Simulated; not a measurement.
# Ga_Al (site 1) (0) in a 96-atom cell of Al3GaN4 (Pm)

How does the lattice of Al3GaN4 (Pm) respond to Ga_Al (site 1) at charge 0, and which states lie at the filling edge? The model is a cell of 96 host atoms with 1 Al taken out and 1 Ga put in.

Method: plane-wave PAW DFT, PBEsol; relaxation and single points of a defect supercell.

## 1. Starting point

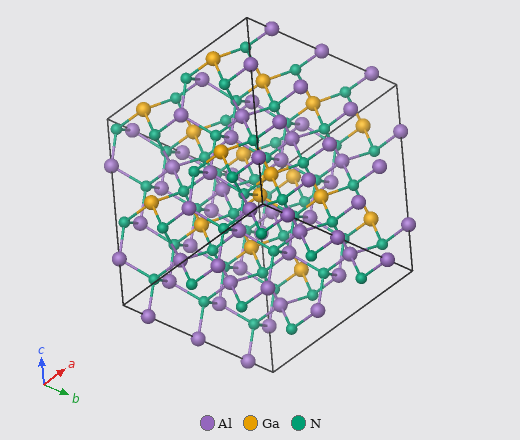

The cell as given, from a free direction (aluminium purple, gallium orange, nitrogen teal). Some periodic images of atoms are drawn too.

The cell holds 96 atoms: 35 Al, 13 Ga and 48 N. Cell: a = 10.087 Å, b = 9.390 Å, c = 10.836 Å, α = 90.0°, β = 90.0°, γ = 90.0°. It derives from Al3GaN4 (space group Pm). Nearest the centre at fractional (0.500, 0.500, 0.417): Ga66 at 0.00 Å, N85 at 1.90 Å, N69 at 1.90 Å, N23 at 1.90 Å, N78 at 1.90 Å, Al73 at 3.10 Å, Ga68 at 3.10 Å, Ga84 at 3.10 Å.

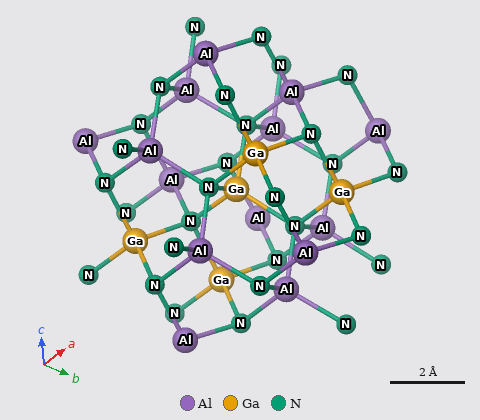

The atoms within 5 Å of the centre.

Screening for the image-charge correction: ε∞ = (4.99, 4.79, 4.80), ε0 = (9.98, 8.63, 8.67), from a response run on this crystal (DFPT, PBEsol) at that run's own cell.

The cell's shortest repeat is 9.4 Å.

## 2. Geometry, PBEsol

Random displacements of about 0.05 Å break the site symmetry at the start, so that the relaxation can reach a distorted minimum if there is one. Forces are taken at one point at (¼, ¼, ¼).

The input, q0.relax/input.yaml:

```yaml
crystal:
  lattice:
    - [5.04346018, 0.0, 0.00012639]
    - [0.0, 3.13005226, 0.0]
    - [-0.00322408, 0.0, 5.41800952]
  atoms:
    - { symbol: Al, position: [0.50022857, 0.5, 0.16733093] }
    - { symbol: Al, position: [0.00091951, 0.5, 0.83480524] }
    - { symbol: Al, position: [0.00108727, 0.0, 0.33169215] }
    - { symbol: Ga, position: [0.49941951, 0.0, 0.66620202] }
    - { symbol: "N", position: [0.11117457, 0.0, 0.66632662] }
    - { symbol: "N", position: [0.12245535, 0.5, 0.16715505] }
    - { symbol: "N", position: [0.6251239, 0.5, 0.84019356] }
    - { symbol: "N", position: [0.62319033, 0.0, 0.32629544] }
  supercell: [2, 3, 2]
  defects: [{ substitution: { at: 65, symbol: Ga } }]
basis:
  ecutwfc: 420
  xc_grid: 2
hamiltonian:
  xc: pbesol
kpoints:
  mp_grid: { grid: [1, 1, 1], shift: [0.25, 0.25, 0.25] }
scf:
  occupations: { method: fixed }
  max_iter: 80
output:
  forces: true
  charged_corrections: { epsilon: [4.99, 4.79, 4.8], static_epsilon: [9.98, 8.63, 8.67] }
relax:
  f_tol: 0.02
  max_steps: 80
  random_displacement: { amplitude: 0.05, seed: 6958 }
checkpoint:
  write: "../q0.relax.run"
  compress: false
  write_wavefunctions: true
  write_every: 100000
```

Started as:

```bash
$ dft run input.yaml --threads 4 --pin off --max-ram 7536MiB --backend cpu --events-out ev --progress --plain --runs-dir out
```

Numbers of over 12 decimals in the logs are rounded to 6 here.

What it wrote:

```text
[... repeated set-up lines and file paths are left out, and long positions are rounded to six places ...]
Engine: dft, aarch64-unknown-linux-gnu
Pseudopotentials: kind: paw
Pseudopotential: Al, paw, valence charge 3, recommended cutoff 420 eV (normal), Al.paw
Pseudopotential: Ga, paw, valence charge 13, recommended cutoff 420 eV (normal), Ga.paw
Pseudopotential: N, paw, valence charge 5, recommended cutoff 420 eV (normal), N.paw
Functional definition: PBEsol
  exchange = pbesol_x
  correlation = pbesol_c
Crystal: 96 atoms, lattice volume = 1026.364 Å³
Basis set: ecut = 420 eV, 20007 PW (Γ), exchange–correlation on 144×128×150 points (8 copies of the dense FFT grid, shifted against one another)
Bands: 353, of which v1, the nominal top of the filled ones, is band 257 counted from 1 (256 counted from 0)
Symmetry: 1 space group operations
k-points: 1
Non-local potential: Al, projectors of the file, l = 0: 2, l = 1: 2, l = 2: 1
Non-local potential: Ga, projectors of the file, l = 0: 2, l = 1: 2, l = 2: 3, l = 3: 1
Non-local potential: N, projectors of the file, l = 0: 2, l = 1: 2, l = 2: 1
PAW form: soft (Blöchl's): semilocal exchange-correlation on the pseudo side does not see the compensation charge
PAW frozen core: Al, regenerated for the run's functional, and the local potential with it (the file was generated under x = pbe(κ = 0.804, μ = 0.219515), c = pbe(β = 0.066725))
PAW frozen core: Ga, regenerated for the run's functional, and the local potential with it (the file was generated under x = pbe(κ = 0.804, μ = 0.219515), c = pbe(β = 0.066725))
PAW frozen core: N, regenerated for the run's functional, and the local potential with it (the file was generated under x = pbe(κ = 0.804, μ = 0.219515), c = pbe(β = 0.066725))
PAW one-centre angular grid: Al, 110 points (default); XC on 64 Gauss nodes
PAW one-centre angular grid: Ga, 590 points (default); XC on 64 Gauss nodes
PAW one-centre angular grid: N, 110 points (default); XC on 64 Gauss nodes
Initial density: superposition of atomic densities (neutral atoms: chi_scale 0, normalization atom), corrected by the library's trained network
Initial wavefunctions: pseudopotential atomic-orbital guess
Functional: x = pbesol(κ = 0.804, μ = 0.123457), c = pbesol(β = 0.046)
SCF iter   1: F=—  HF=-85302.873719 eV  |F-HF|=—  |Δ(HF+E_count)|=         —  Δρ=1.11e-2  dr2=1.33e0  ethr=1.77e-3  ⟨swp⟩=5.0  Hψ=1176  notcnv=0  defer=94
preconditioner: auto → Resta (q_TF=auto, 2.431 Å⁻¹)  ε∞=4.2  [insulator: Δε(μ)=4.187 eV  Ē_g=14.746 eV  n_scr=252 (ndim 8)  ℏωp=26.3 eV  f_vac=0.000  ε∞_Penn≈4.2]
SCF iter   2: F=—  HF=-85302.488616 eV  |F-HF|=—  |Δ(HF+E_count)|=   3.85e-1  Δρ=1.79e-3  dr2=3.56e-2  ethr=2.58e-4  ⟨swp⟩=2.0  Hψ=505  notcnv=0  defer=94
SCF iter   3: F=—  HF=-85302.482183 eV  |F-HF|=—  |Δ(HF+E_count)|=   6.43e-3  Δρ=9.31e-4  dr2=9.55e-3  ethr=6.92e-6  ⟨swp⟩=2.0  Hψ=407  notcnv=0  defer=94
SCF iter   4: F=—  HF=-85302.479487 eV  |F-HF|=—  |Δ(HF+E_count)|=   2.70e-3  Δρ=2.18e-4  dr2=5.23e-4  ethr=1.86e-6  ⟨swp⟩=2.0  Hψ=407  notcnv=0  defer=94
SCF iter   5: F=—  HF=-85302.479381 eV  |F-HF|=—  |Δ(HF+E_count)|=   1.06e-4  Δρ=9.37e-5  dr2=8.62e-5  ethr=1.02e-7  ⟨swp⟩=2.0  Hψ=518  notcnv=0  defer=94
SCF iter   6: F=-85302.479366 eV  HF=-85302.479371 eV  |F-HF|=5.00e-6  |Δ(HF+E_count)|=   9.42e-6  Δρ=2.59e-5  dr2=8.74e-6  ethr=1.95e-9  ⟨swp⟩=2.0  Hψ=1113  notcnv=0
SCF 1 converged in 6 iterations: F = -85302.479366 eV  dr2 = 8.74e-6
  greatest PAW one-centre occupation: 0.996 electrons in one spin orbital (limit 2), on the Ga atom at site 65 (counted from 0), in its partial waves of l = 2
relax step   1: F+E_penalty+E_count = -85302.47936623 eV  Δ(F+E_penalty+E_count) = +0.000e0 eV  max|allowed force component| = 2.244e0 eV/Å  Δτ_max = 0.0000 Å  (6 SCF iters, dr2 threshold 1.00e-5 eV, accepted)
[... the SCF cycles and remarks between the steps are left out from here to the last step ...]
relax step   2: F+E_penalty+E_count = -85304.31933705 eV  Δ(F+E_penalty+E_count) = -1.840e0 eV  max|allowed force component| = 9.726e-1 eV/Å  Δτ_max = 0.0596 Å  (6 SCF iters, dr2 threshold 1.00e-4 eV, accepted)
relax step   3: F+E_penalty+E_count = -85305.14902167 eV  Δ(F+E_penalty+E_count) = -8.297e-1 eV  max|allowed force component| = 4.405e-2 eV/Å  Δτ_max = 0.0595 Å  (6 SCF iters, dr2 threshold 5.91e-5 eV, accepted)
relax step   4: F+E_penalty+E_count = -85305.14902321 eV  Δ(F+E_penalty+E_count) = -1.534e-6 eV  max|allowed force component| = 4.405e-2 eV/Å  Δτ_max = 0.0000 Å  (4 SCF iters, accepted)
SCF iter   1: F=—  HF=-85305.152846 eV  |F-HF|=—  |Δ(HF+E_count)|=         —  Δρ=3.13e-4  dr2=7.29e-4  ethr=2.70e-6  ⟨swp⟩=4.0  Hψ=690  notcnv=0  defer=94
SCF iter   2: F=—  HF=-85305.152681 eV  |F-HF|=—  |Δ(HF+E_count)|=   1.66e-4  Δρ=1.55e-4  dr2=1.71e-4  ethr=1.42e-7  ⟨swp⟩=2.0  Hψ=565  notcnv=0  defer=92
SCF iter   3: F=—  HF=-85305.152640 eV  |F-HF|=—  |Δ(HF+E_count)|=   4.09e-5  Δρ=4.42e-5  dr2=1.85e-5  ethr=3.33e-8  ⟨swp⟩=2.0  Hψ=486  notcnv=0  defer=92
SCF iter   4: F=—  HF=-85305.149978 eV  |F-HF|=—  |Δ(HF+E_count)|=   2.66e-3  Δρ=1.28e-5  dr2=1.45e-6  ethr=3.59e-9  ⟨swp⟩=2.0  Hψ=518  notcnv=0  defer=92
SCF iter   5: F=—  HF=-85305.149978 eV  |F-HF|=—  |Δ(HF+E_count)|=   8.02e-8  Δρ=5.00e-6  dr2=2.38e-7  ethr=2.83e-10  ⟨swp⟩=2.0  Hψ=514  notcnv=0  defer=92
SCF iter   6: F=-85305.149978 eV  HF=-85305.149978 eV  |F-HF|=3.96e-9  |Δ(HF+E_count)|=   7.27e-8  Δρ=1.12e-6  dr2=1.11e-8  ethr=1.95e-11  ⟨swp⟩=4.0  Hψ=872  notcnv=0
SCF 5 converged in 6 iterations: F = -85305.149978 eV  dr2 = 1.11e-8
relax step   5: F+E_penalty+E_count = -85305.14997830 eV  Δ(F+E_penalty+E_count) = -9.551e-4 eV  max|allowed force component| = 4.642e-3 eV/Å  Δτ_max = 0.0029 Å  (6 SCF iters, accepted)
NSCF: frozen V_eff on 1 k-points
the band table was solved once a step of the walk had ended and its energy, with any forces and stress, was formed, with the checks that follow a solve (1629 applications of the Hamiltonian). They found nothing against the state; [...]
SCF converged after 6 iterations
Free energy (F): -85305.149978 eV
Harris-Foulkes:  -85305.149978 eV  (|F-HF|=3.96e-9)
Internal energy: -85305.149978 eV  (E = F + TS)
E sigma→0 (E₀):  -85305.149978 eV
Fermi energy:    7.611222 eV
--- Per-component energies (eV) ---
  E_band       = 250.033826
  E_kinetic    = 8765.898376
  E_local      = -40326.481799  (includes V_loc(G=0)·N_el)
  E_nonlocal   = 8131.192683
  E_hartree    = 17841.421713
  E_xc         = -5184.981877
  E_vxc        = -5502.750551  (∫ρ·V_xc dr)
  E_paw        = -47210.415849  (= ΣΔE_a)
  E_vpaw       = -6500.671360  (= ΣTr[D̂ρ^β])
  E_aug_tail   = 0.003499  (compensation charges beyond the density's cutoff)
  E_ewald      = -27335.024046
  E_core_change = 13.237321  (= ΣΔE_core)
  E_smearing   = -0.000000  (= −TS)
  E_closure    = 0.000000  (closes the sum)
  Σ components = -85305.149978   (vs F -85305.149978, Δ=0.00e0)
--- Forces (eV/Å), atoms counted from 1 ---
  atom   1  Al     0.00237238    -0.00021041    -0.00016329
  atom   2  Al    -0.00145038     0.00033389     0.00064353
  [... 17 atoms left out ...]
  atom  20  Ga     0.00180694    -0.00057404     0.00182693
  [... 2 atoms left out ...]
  atom  23  N     -0.00093006     0.00032174     0.00027118
  [... 1 atom left out ...]
  atom  25  Al    -0.00005226    -0.00107658    -0.00094296
  [... 40 atoms left out ...]
  atom  66  Ga     0.00133657     0.00055443    -0.00019903
  [... 1 atom left out ...]
  atom  68  Ga    -0.00210130    -0.00118620     0.00002139
  atom  69  N      0.00031055    -0.00137938    -0.00174730
  [... 3 atoms left out ...]
  atom  73  Al    -0.00210837    -0.00036512    -0.00236005
  [... 4 atoms left out ...]
  atom  78  N      0.00007126     0.00030774     0.00226700
  [... 5 atoms left out ...]
  atom  84  Ga    -0.00464313    -0.00220578     0.00143748
  atom  85  N     -0.00019275     0.00096260    -0.00245247
  [... 11 atoms left out ...]
  max |Σ_I F_I| component: 1.26e-4 eV/Å
--- Band table (eV) ---
  k-point 0: bands = ["-7.4519", "-7.1280", "-7.0719", "-7.0205", [... 345 left out ...] "17.4900", "17.5176", "17.5328", "17.5653"]
--- Relaxed structure (5 steps of the walk, 5 accepted, 0 SCFs on fresh bases) ---
  F+E_penalty+E_count = -85305.14997830 eV   max|allowed force component| = 4.642e-3 eV/Å
  atoms:
    - { symbol: Al, position: [0.250026, 0.166716, 0.083442] }
    - { symbol: Al, position: [0.000282, 0.166659, 0.417339] }
    [... 17 atoms left out ...]
    - { symbol: Ga, position: [0.248491, 0.332749, 0.332475] }
    [... 2 atoms left out ...]
    - { symbol: N, position: [0.307032, 0.500255, 0.419862] }
    [... 1 atom left out ...]
    - { symbol: Al, position: [0.248894, 0.500167, 0.584319] }
    [... 40 atoms left out ...]
    - { symbol: Ga, position: [0.499545, 0.500207, 0.417351] }
    [... 1 atom left out ...]
    - { symbol: Ga, position: [0.750495, 0.333213, 0.332790] }
    - { symbol: N, position: [0.557071, 0.329847, 0.331084] }
    [... 3 atoms left out ...]
    - { symbol: Al, position: [0.750902, 0.500142, 0.583961] }
    [... 4 atoms left out ...]
    - { symbol: N, position: [0.562608, 0.500160, 0.587499] }
    [... 5 atoms left out ...]
    - { symbol: Ga, position: [0.750509, 0.667142, 0.332770] }
    - { symbol: N, position: [0.557055, 0.670552, 0.331069] }
    [... 11 atoms left out ...]
```

The job ended after 98 s (4 threads of Arm Neoverse V1, shared host; peak memory 2.2 GiB).

The steps of the relaxation:

```tsv
step	energy less that of the first step (eV)	largest force component (eV/Å)
1	0.0000	2.2442
2	-1.8400	0.9726
3	-2.6697	0.0441
4	-2.6697	0.0440
5	-2.6706	0.0046
```

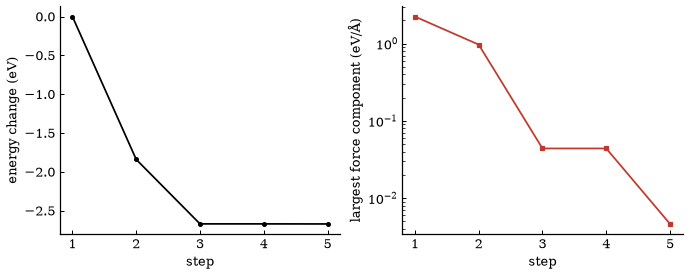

Energy and largest force along the relaxation.

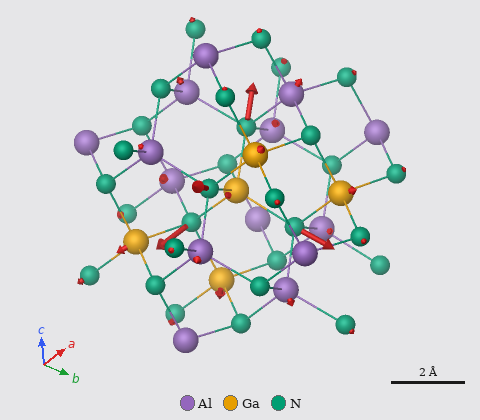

Displacements in the relaxation from the typed sites near the centre, exaggerated, the mean shift taken out; the longest in the cell stands for 0.05 Å.

The atoms that moved most (Å, from the sites as typed, ahead of the random displacement, the mean shift of all atoms taken out):

```tsv
atom	dx	dy	dz	length
N23	-0.054	0.001	-0.001	0.054
N78	0.015	0.000	0.044	0.047
N85	0.016	0.035	-0.021	0.044
N69	0.016	-0.035	-0.021	0.044
Ga36	-0.011	0.007	-0.005	0.014
Ga20	-0.011	-0.007	-0.005	0.014
Al25	-0.011	0.000	0.009	0.014
Al73	0.009	0.000	0.005	0.010
```

The largest force component ends at 0.0046 eV/Å, within the tolerance of 0.02 eV/Å. The energy fell by 2.67 eV, counted from the randomly displaced start.

Neighbours of Ga66 at the end:

```tsv
atom	distance (Å)
N85	1.942
N69	1.942
N23	1.942
N78	1.950
Al25	3.110
Al73	3.112
Ga84	3.116
Ga68	3.116
Ga36	3.119
Ga20	3.119
Al91	3.122
Al75	3.123
Al50	3.136
Al82	3.136
Al83	3.154
Al67	3.154
```

(Continued in part 2 of 2.)

[Logs are printed without paths, hosts, clocks, repeated set-up lines and the standing remarks that a program may print on its own settings, such as how far it seeks lower states.]

[Hosts, paths, dates, database ids (printed as entryN), source tags and the programs' standing remarks are cut or masked in the printed files.]

[A defect's name tells the site on which it was built; relaxed atoms can leave that site.]

[For some hosts the program warned that the k-mesh of the response run may be too coarse for force constants and the static dielectric constant; such warnings are not shown here.]
